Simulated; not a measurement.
Ta₅N₄: geometry relaxation (part 1 of 2)

The run: geometry relaxation of Ta₅N₄ (slab, 9 atoms in the cell). Method and program: DFT PBEsol, scalar-relativistic, plane waves, PAW, no spin polarisation.

The structure derives from an entry of the Crystallography Open Database. The input holds or restrains some coordinates. Forces given for the steps count only the free coordinates. It belongs to a series of runs on one base structure; here: clean surface, atoms relaxed.

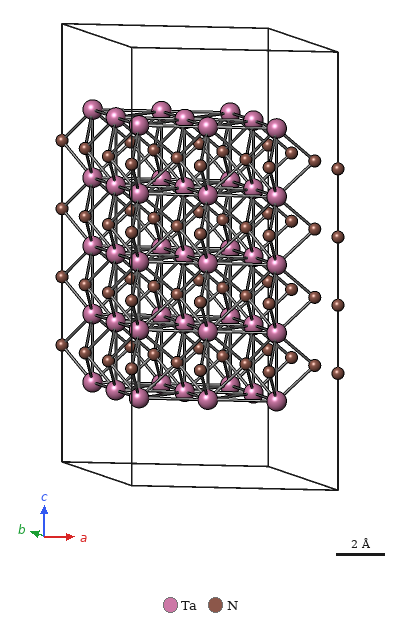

*The structure as given in the input (ball-and-stick view of the 3 × 3 repeat of the cell, with the vacuum cut short, seen slightly off an axis). An atom can appear more than once, as a periodic image.*

## The input
```yaml
crystal:
  lattice:
    - [2.93799886, 0.0, 0.0]
    - [-1.46899943, 2.54438165, 0.0]
    - [0.0, 0.0, 31.5320002938]
  atoms:
    - { symbol: Ta, position: [0.33333333, 0.66666667, 0.3171381424] }
    - { symbol: "N", position: [0.0, 0.0, 0.3628536068] }
    - { symbol: Ta, position: [0.33333333, 0.66666667, 0.4085690712] }
    - { symbol: "N", position: [0.0, 0.0, 0.4542845356] }
    - { symbol: Ta, position: [0.33333333, 0.66666667, 0.5] }
    - { symbol: "N", position: [0.0, 0.0, 0.5457154644] }
    - { symbol: Ta, position: [0.33333333, 0.66666667, 0.5914309288] }
    - { symbol: "N", position: [0.0, 0.0, 0.6371463932] }
    - { symbol: Ta, position: [0.33333333, 0.66666667, 0.6828618576] }
basis:
  ecutwfc: 420
  fft_grid_basis: typed
kpoints:
  mp_grid: { grid: [12, 12, 1] }
hamiltonian:
  xc: pbesol
scf:
  occupations: { method: gaussian, width: 0.05 }
output:
  forces: true
  eigenvalues: true
efield:
  axis: 3
  dipole_correction: true
  ramp_width: 0.04
relax:
  adjacent_minimum: "off"
  f_tol: 0.04
  max_steps: 40
  constraints: [{ sites: [0, 1, 2, 3] }]
```

Machine: 1 thread of Arm Neoverse N1, 24 GiB of memory available, shared host.

Run as:
```bash
dft run input.yaml --threads 1 --pin off --max-ram 2211MiB --backend cpu --events-out ev --progress --plain --runs-dir out
```

## Output
```
Engine: dft, aarch64-unknown-linux-gnu
Pseudopotentials: kind: paw
Pseudopotential: Ta, paw, valence charge 13, recommended cutoff 420 eV (normal), Ta.paw
Pseudopotential: N, paw, valence charge 5, recommended cutoff 420 eV (normal), N.paw
Functional definition: PBEsol
  exchange = pbesol_x
  correlation = pbesol_c
Crystal: 9 atoms, lattice volume = 235.714 Å³
Basis set: ecut = 420 eV, 4545 PW (Γ), exchange–correlation on 40×40×432 points (8 copies of the dense FFT grid, shifted against one another)
Bands: 52, of which v1, the nominal top of the filled ones, is band 43 counted from 1 (42 counted from 0)
Symmetry: 6 space group operations
k-points: 19 of 144 (time reversal used)
Non-local potential: Ta, projectors of the file, l = 0: 3, l = 1: 2, l = 2: 2, l = 3: 1
Non-local potential: N, projectors of the file, l = 0: 2, l = 1: 2, l = 2: 1
PAW form: soft (Blöchl's): semilocal exchange-correlation on the pseudo side does not see the compensation charge
PAW frozen core: Ta, regenerated for the run's functional, and the local potential with it (the file was generated under x = pbe(κ = 0.804, μ = 0.2195149727645171), c = pbe(β = 0.06672455060314922))
PAW frozen core: N, regenerated for the run's functional, and the local potential with it (the file was generated under x = pbe(κ = 0.804, μ = 0.2195149727645171), c = pbe(β = 0.06672455060314922))
PAW one-centre angular grid: Ta, 590 points (default); XC on 64 Gauss nodes
PAW one-centre angular grid: N, 110 points (default); XC on 64 Gauss nodes
Initial density: superposition of atomic densities (neutral atoms: chi_scale 0, normalization atom), corrected by the library's trained network
Initial wavefunctions: pseudopotential atomic-orbital guess
Functional: x = pbesol(κ = 0.804, μ = 0.12345679012345678), c = pbesol(β = 0.046)
SCF iter   1: F=—  HF=-50553.973862 eV  |F-HF|=—  |Δ(HF+E_count)|=         —  Δρ=1.28e-2  dr2=1.73e0  ethr=1.77e-3  p=0.000 e·Å  D=4.06e-13 V/Å  ΔV_dip=-0.00 eV  dr2_dipole=4.63e-6  V_vac-E_F(+/−)=5.46/5.46 eV  ⟨swp⟩=8.4  Hψ=4847  notcnv=0  defer=1
efield: sawtooth ramp at fractional position 0.9800 (placed from the atoms, in the widest stretch of the axis that holds none; the zero of the levels goes with the place), width 0.0400; the density the first Hamiltonian is built on has a dipole p = 0.000 e·Å; the dipole correction subtracts the counter field D = 4.06e-13 V/Å, which shifts the + side's vacuum level by -0.00 eV against the − side's; the planar-averaged density in the ramp window peaks in size at 5.3e-6 e/Å³
preconditioner: auto → LDOS  [metal: Δε(μ)=0.026 eV  Ē_g=8.702 eV  σ=0.050 eV  W_gap=0.29  n_scr=22 (ndim 8)  ℏωp=16.2 eV  f_vac=0.506  D(μ)=6.64/eV (n_scr^D=22)  β→1.0]
SCF iter   2: F=—  HF=-50554.012214 eV  |F-HF|=—  |Δ(HF+E_count)|=   3.84e-2  Δρ=1.71e-2  dr2=8.64e-1  ethr=1.77e-3  p=0.000 e·Å  D=1.29e-4 V/Å  ΔV_dip=-0.00 eV  dr2_dipole=1.46e-4  V_vac-E_F(+/−)=5.25/5.26 eV  ⟨swp⟩=3.1  Hψ=1723  notcnv=0  defer=70
SCF iter   3: F=—  HF=-50553.853261 eV  |F-HF|=—  |Δ(HF+E_count)|=   1.59e-1  Δρ=3.00e-3  dr2=1.16e-1  ethr=1.02e-3  p=0.000 e·Å  D=6.66e-5 V/Å  ΔV_dip=-0.00 eV  dr2_dipole=3.89e-5  V_vac-E_F(+/−)=5.29/5.29 eV  ⟨swp⟩=2.3  Hψ=1463  notcnv=0  defer=70
SCF iter   4: F=—  HF=-50553.847502 eV  |F-HF|=—  |Δ(HF+E_count)|=   5.76e-3  Δρ=2.76e-3  dr2=5.07e-2  ethr=1.37e-4  p=0.000 e·Å  D=2.48e-5 V/Å  ΔV_dip=-0.00 eV  dr2_dipole=5.49e-6  V_vac-E_F(+/−)=5.25/5.25 eV  ⟨swp⟩=2.3  Hψ=1656  notcnv=0  defer=69
SCF iter   5: F=—  HF=-50553.842434 eV  |F-HF|=—  |Δ(HF+E_count)|=   5.07e-3  Δρ=1.17e-3  dr2=7.91e-3  ethr=5.97e-5  p=0.000 e·Å  D=1.69e-5 V/Å  ΔV_dip=-0.00 eV  dr2_dipole=2.11e-6  V_vac-E_F(+/−)=5.23/5.23 eV  ⟨swp⟩=2.1  Hψ=1329  notcnv=0  defer=66
SCF iter   6: F=—  HF=-50553.842904 eV  |F-HF|=—  |Δ(HF+E_count)|=   4.70e-4  Δρ=5.81e-4  dr2=1.15e-3  ethr=9.31e-6  p=0.000 e·Å  D=5.94e-6 V/Å  ΔV_dip=-0.00 eV  dr2_dipole=1.18e-7  V_vac-E_F(+/−)=5.21/5.21 eV  ⟨swp⟩=2.1  Hψ=1335  notcnv=0  defer=66
SCF iter   7: F=—  HF=-50553.842968 eV  |F-HF|=—  |Δ(HF+E_count)|=   6.43e-5  Δρ=3.70e-4  dr2=3.00e-4  ethr=1.35e-6  p=0.000 e·Å  D=2.21e-6 V/Å  ΔV_dip=-0.00 eV  dr2_dipole=5.36e-10  V_vac-E_F(+/−)=5.21/5.21 eV  ⟨swp⟩=2.6  Hψ=1396  notcnv=0  defer=65
SCF iter   8: F=—  HF=-50553.842999 eV  |F-HF|=—  |Δ(HF+E_count)|=   3.09e-5  Δρ=2.00e-4  dr2=7.34e-5  ethr=3.52e-7  p=0.000 e·Å  D=9.34e-7 V/Å  ΔV_dip=-0.00 eV  dr2_dipole=1.11e-9  V_vac-E_F(+/−)=5.21/5.21 eV  ⟨swp⟩=2.6  Hψ=1376  notcnv=0  defer=65
SCF iter   9: F=-50553.843038 eV  HF=-50553.843036 eV  |F-HF|=2.52e-6  |Δ(HF+E_count)|=   3.67e-5  Δρ=8.73e-5  dr2=1.47e-5  ethr=4.71e-8  p=-0.000 e·Å  D=-4.66e-7 V/Å  ΔV_dip=0.00 eV  dr2_dipole=3.76e-10  V_vac-E_F(+/−)=5.22/5.22 eV  ⟨swp⟩=17.1  Hψ=5133  notcnv=0
SCF 1 converged in 9 iterations: F = -50553.843038 eV  dr2 = 1.47e-5
  greatest PAW one-centre occupation: 1.000 electrons in one spin orbital (limit 2), on the Ta atom at site 6 (counted from 0), in its partial waves of l = 0
relax step   1: F+E_penalty+E_count = -50553.84303828 eV  Δ(F+E_penalty+E_count) = +0.000e0 eV  max|allowed force component| = 3.957e-1 eV/Å  Δτ_max = 0.0000 Å  (9 SCF iters, dr2 threshold 4.00e-5 eV, accepted)
Initial density: handed on by an earlier stage of this run
Initial wavefunctions: those handed on with the density
iter 1 solved again at ethr=5.85e-4 eV; its pass at ethr=3.10e-3 eV (dr2=4.97e-1 eV) is discarded
SCF iter   1: F=—  HF=-50553.862383 eV  |F-HF|=—  |Δ(HF+E_count)|=         —  Δρ=5.00e-3  dr2=4.76e-1  ethr=5.85e-4  p=-0.000 e·Å  D=-3.05e-7 V/Å  ΔV_dip=0.00 eV  dr2_dipole=3.01e-1  V_vac-E_F(+/−)=5.18/5.18 eV  ⟨swp⟩=1.9  Hψ=3123  notcnv=0  defer=63
efield: sawtooth ramp at fractional position 0.9800 (handed on by an earlier solve), width 0.0400; the density the first Hamiltonian is built on has a dipole p = -0.000 e·Å; the dipole correction subtracts the counter field D = -3.05e-7 V/Å, which shifts the + side's vacuum level by +0.00 eV against the − side's; the planar-averaged density in the ramp window peaks in size at 1.3e-6 e/Å³
preconditioner: auto → LDOS  [metal: Δε(μ)=0.037 eV  Ē_g=8.795 eV  σ=0.050 eV  W_gap=0.39  n_scr=22 (ndim 8)  ℏωp=16.2 eV  f_vac=0.507  D(μ)=4.64/eV (n_scr^D=18)  β→1.0]
SCF iter   2: F=—  HF=-50553.854606 eV  |F-HF|=—  |Δ(HF+E_count)|=   7.78e-3  Δρ=2.71e-3  dr2=9.56e-2  ethr=5.60e-4  p=0.003 e·Å  D=2.57e-3 V/Å  ΔV_dip=-0.08 eV  dr2_dipole=5.68e-2  V_vac-E_F(+/−)=5.16/5.24 eV  ⟨swp⟩=2.3  Hψ=1298  notcnv=0  defer=63
SCF iter   3: F=—  HF=-50553.851285 eV  |F-HF|=—  |Δ(HF+E_count)|=   3.32e-3  Δρ=1.86e-3  dr2=1.35e-2  ethr=1.12e-4  p=0.001 e·Å  D=1.06e-3 V/Å  ΔV_dip=-0.03 eV  dr2_dipole=4.57e-4  V_vac-E_F(+/−)=5.19/5.22 eV  ⟨swp⟩=2.4  Hψ=1509  notcnv=0  defer=65
SCF iter   4: F=—  HF=-50553.848985 eV  |F-HF|=—  |Δ(HF+E_count)|=   2.30e-3  Δρ=5.03e-4  dr2=1.28e-3  ethr=1.59e-5  p=0.001 e·Å  D=1.09e-3 V/Å  ΔV_dip=-0.03 eV  dr2_dipole=1.24e-4  V_vac-E_F(+/−)=5.19/5.22 eV  ⟨swp⟩=2.9  Hψ=1540  notcnv=0  defer=65
SCF iter   5: F=—  HF=-50553.849261 eV  |F-HF|=—  |Δ(HF+E_count)|=   2.76e-4  Δρ=3.54e-4  dr2=5.99e-4  ethr=1.50e-6  p=0.001 e·Å  D=9.30e-4 V/Å  ΔV_dip=-0.03 eV  dr2_dipole=7.11e-5  V_vac-E_F(+/−)=5.19/5.22 eV  ⟨swp⟩=2.7  Hψ=1504  notcnv=0  defer=65
SCF iter   6: F=—  HF=-50553.849226 eV  |F-HF|=—  |Δ(HF+E_count)|=   3.53e-5  Δρ=1.89e-4  dr2=5.65e-5  ethr=7.05e-7  p=0.001 e·Å  D=8.41e-4 V/Å  ΔV_dip=-0.03 eV  dr2_dipole=3.91e-6  V_vac-E_F(+/−)=5.20/5.22 eV  ⟨swp⟩=2.3  Hψ=1342  notcnv=0  defer=65
SCF iter   7: F=—  HF=-50553.849252 eV  |F-HF|=—  |Δ(HF+E_count)|=   2.63e-5  Δρ=1.08e-4  dr2=1.77e-5  ethr=1.15e-8  p=0.001 e·Å  D=7.26e-4 V/Å  ΔV_dip=-0.02 eV  dr2_dipole=4.17e-7  V_vac-E_F(+/−)=5.20/5.22 eV  ⟨swp⟩=17.9  Hψ=5774  notcnv=0
SCF iter   8: F=-50553.849263 eV  HF=-50553.849263 eV  |F-HF|=4.10e-7  |Δ(HF+E_count)|=   1.14e-5  Δρ=4.46e-5  dr2=5.60e-6  ethr=1.15e-8  p=0.001 e·Å  D=6.27e-4 V/Å  ΔV_dip=-0.02 eV  dr2_dipole=1.29e-6  V_vac-E_F(+/−)=5.20/5.22 eV  ⟨swp⟩=8.3  Hψ=4233  notcnv=0
SCF 2 converged in 8 iterations: F = -50553.849263 eV  dr2 = 5.60e-6
relax step   2: F+E_penalty+E_count = -50553.84926296 eV  Δ(F+E_penalty+E_count) = -6.225e-3 eV  max|allowed force component| = 3.980e-1 eV/Å  Δτ_max = 0.0875 Å  (8 SCF iters, dr2 threshold 9.78e-6 eV, accepted)
SCF iter   1: F=—  HF=-50553.855249 eV  |F-HF|=—  |Δ(HF+E_count)|=         —  Δρ=1.71e-3  dr2=4.14e-2  ethr=6.52e-4  p=0.001 e·Å  D=6.27e-4 V/Å  ΔV_dip=-0.02 eV  dr2_dipole=2.59e-2  V_vac-E_F(+/−)=5.21/5.23 eV  ⟨swp⟩=2.5  Hψ=1522  notcnv=0  defer=65
efield: sawtooth ramp at fractional position 0.9800 (handed on by an earlier solve), width 0.0400; the density the first Hamiltonian is built on has a dipole p = 0.001 e·Å; the dipole correction subtracts the counter field D = 6.27e-4 V/Å, which shifts the + side's vacuum level by -0.02 eV against the − side's; the planar-averaged density in the ramp window peaks in size at 3.5e-7 e/Å³
preconditioner: auto → LDOS  [insulator: Δε(μ)=0.077 eV  Ē_g=8.747 eV  σ=0.050 eV  W_gap=0.54  n_scr=22 (ndim 8)  ℏωp=16.2 eV  f_vac=0.505  D(μ)=4.87/eV (n_scr^D=18)  ε∞_Penn≈4.4  β→1.0]
SCF iter   2: F=—  HF=-50553.855038 eV  |F-HF|=—  |Δ(HF+E_count)|=   2.11e-4  Δρ=1.05e-3  dr2=7.87e-3  ethr=4.87e-5  p=-0.000 e·Å  D=-3.47e-5 V/Å  ΔV_dip=0.00 eV  dr2_dipole=4.67e-4  V_vac-E_F(+/−)=5.23/5.22 eV  ⟨swp⟩=2.0  Hψ=1488  notcnv=0  defer=65
SCF iter   3: F=—  HF=-50553.855052 eV  |F-HF|=—  |Δ(HF+E_count)|=   1.40e-5  Δρ=9.78e-4  dr2=5.36e-3  ethr=9.26e-6  p=0.000 e·Å  D=3.42e-4 V/Å  ΔV_dip=-0.01 eV  dr2_dipole=3.94e-5  V_vac-E_F(+/−)=5.21/5.22 eV  ⟨swp⟩=3.0  Hψ=1817  notcnv=0  defer=65
SCF iter   4: F=—  HF=-50553.854379 eV  |F-HF|=—  |Δ(HF+E_count)|=   6.72e-4  Δρ=3.50e-4  dr2=8.64e-4  ethr=6.30e-6  p=0.000 e·Å  D=3.67e-4 V/Å  ΔV_dip=-0.01 eV  dr2_dipole=1.59e-6  V_vac-E_F(+/−)=5.21/5.22 eV  ⟨swp⟩=2.0  Hψ=1232  notcnv=0  defer=65
SCF iter   5: F=—  HF=-50553.854286 eV  |F-HF|=—  |Δ(HF+E_count)|=   9.37e-5  Δρ=1.18e-4  dr2=1.05e-4  ethr=1.02e-6  p=0.000 e·Å  D=3.48e-4 V/Å  ΔV_dip=-0.01 eV  dr2_dipole=2.48e-5  V_vac-E_F(+/−)=5.21/5.22 eV  ⟨swp⟩=2.1  Hψ=1331  notcnv=0  defer=65
SCF iter   6: F=—  HF=-50553.854283 eV  |F-HF|=—  |Δ(HF+E_count)|=   2.94e-6  Δρ=5.79e-5  dr2=1.10e-5  ethr=1.24e-7  p=0.000 e·Å  D=3.65e-4 V/Å  ΔV_dip=-0.01 eV  dr2_dipole=1.51e-6  V_vac-E_F(+/−)=5.21/5.22 eV  ⟨swp⟩=2.3  Hψ=1453  notcnv=0  defer=65
SCF iter   7: F=-50553.854286 eV  HF=-50553.854285 eV  |F-HF|=1.56e-6  |Δ(HF+E_count)|=   1.95e-6  Δρ=2.97e-5  dr2=1.20e-6  ethr=1.16e-8  p=0.001 e·Å  D=4.07e-4 V/Å  ΔV_dip=-0.01 eV  dr2_dipole=3.25e-8  V_vac-E_F(+/−)=5.21/5.22 eV  ⟨swp⟩=16.1  Hψ=5195  notcnv=0
SCF 3 converged in 7 iterations: F = -50553.854286 eV  dr2 = 1.20e-6
relax step   3: F+E_penalty+E_count = -50553.85428632 eV  Δ(F+E_penalty+E_count) = -5.023e-3 eV  max|allowed force component| = 1.146e-1 eV/Å  Δτ_max = 0.0341 Å  (7 SCF iters, dr2 threshold 9.90e-6 eV, accepted)
```

The PBEsol relaxation behind this (9 atoms in its input) took 3.1 min of wall time on one thread of Arm Neoverse N1. The machine was shared, and the program was a development build.
